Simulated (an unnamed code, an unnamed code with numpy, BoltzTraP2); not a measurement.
# AlGaN2: Seebeck coefficient, 600 K against p-type doping, fitted and tested on a withheld row

System: AlGaN2, 1 Al, 1 Ga and 2 N in the cell, space group P-4m2. Cell as run: a = 3.115, b = 3.115, c = 4.384 Å, angles 90.0, 90.0, 90.0°, 4 atoms. From the study “Band extrema and thermoelectric coefficients of AlGaN2”.

Method: DFT LDA, scalar-relativistic, plane waves, PAW (unnamed code). Settings shared by all rows: cutoff 420 eV. The order of the valleys is fragile: by their volume potentials in LDA the M valley drops below the Γ valley at a volume change of about -2.9 %. Semilocal functionals usually give gaps that are too small, and light masses that are too light along with them. Spin–orbit coupling is left out, which can shift and split bands of the heavier elements.

Boltzmann transport in rigid bands with a constant relaxation time, without phonon drag. Mean of the diagonal.

The table, with one value held back:

| p-type doping (cm⁻³) | Seebeck coefficient, 600 K (μV/K) |
| --- | --- |
| 1.000e17 | 942.4 |
| 1.000e18 | 744.0 |
| 3.000e18 | 649.4 |
| 1.000e19 | 546.0 |
| 3.000e19 | ? |
| 1.000e20 | 350.9 |
| 3.000e20 | 262.9 |
| 1.000e21 | 176.5 |

**Question.** What Seebeck coefficient, 600 K should the row at p-type doping = 3.000e19 cm⁻³ hold? Fit a suitable law to the other rows.

**Law.** For a non-degenerate semiconductor the Seebeck coefficient moves by (k/e) ln 10 = 198 μV/K for each decade of carriers, a straight line in log10 n. Only rows with |S| over 200 μV/K (a picked bound, near the onset of degeneracy) and past any maximum of |S| are used. In symbols, S = c0 + c1 log10 n, with Seebeck coefficient, 600 K in μV/K.

**Fit.** Least squares on 6 rows: the means are 18.8257 for log10 n and 582.6 for the value; the sums about the means are Sxx = 8.27271 and Sxy = -1619.83. So c1 = Sxy/Sxx = -195.805 and c0 = 582.6 − c1 × 18.8257 = 4268.75.

| p-type doping (cm⁻³) | log10 n | computed | fit | computed − fit |
| --- | --- | --- | --- | --- |
| 1.000e17 | 17 | 942.4 | 940.07 | 2.33 |
| 1.000e18 | 18 | 744.0 | 744.26 | -0.26 |
| 3.000e18 | 18.477 | 649.4 | 650.86 | -1.46 |
| 1.000e19 | 19 | 546.0 | 548.45 | -2.45 |
| 1.000e20 | 20 | 350.9 | 352.65 | -1.75 |
| 3.000e20 | 20.477 | 262.9 | 259.25 | 3.65 |

The slope is -196 μV/K a decade, 99 % of the non-degenerate 198.

**Prediction.** At p-type doping = 3.000e19 cm⁻³, log10 n = 19.477, so the law predicts 455.06 μV/K. The computed value is 452.1 μV/K, 2.96 below the prediction (0.6 % of it). The row lies between fitted rows, so this is an interpolation. The miss is 1.3 times the rms residual of the fit, 2.24.

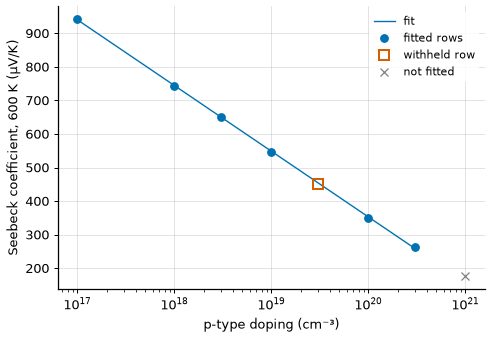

The rows, the fitted law and the withheld row.

Measured cost of this study's runs, whether or not they are used above (unnamed code, LDA, AlGaN2, 4 atoms, cutoff 420 eV), all on 2 threads of Arm Neoverse V2, shared host:

| run | k-mesh | dense mesh | runs | wall time |
| --- | --- | --- | --- | --- |
| SCF | 6×6×4 | – | 1 | 0.99 s |
| cell relaxation | 8×8×6 | – | 2 | 4.2 to 14 s each |
| SCF | 8×8×6 | – | 1 | 1.8 s |
| SCF, dense-mesh levels and bands, from a saved state | 8×8×6 | 18×18×14 | 1 | 14 s |
| SCF and states at listed k-points, from a saved state | 8×8×6 | – | 1 | 8.3 s |

[Hosts, paths, dates, database ids (printed as entryN), source tags and the programs' standing remarks are cut or masked in the printed files.]
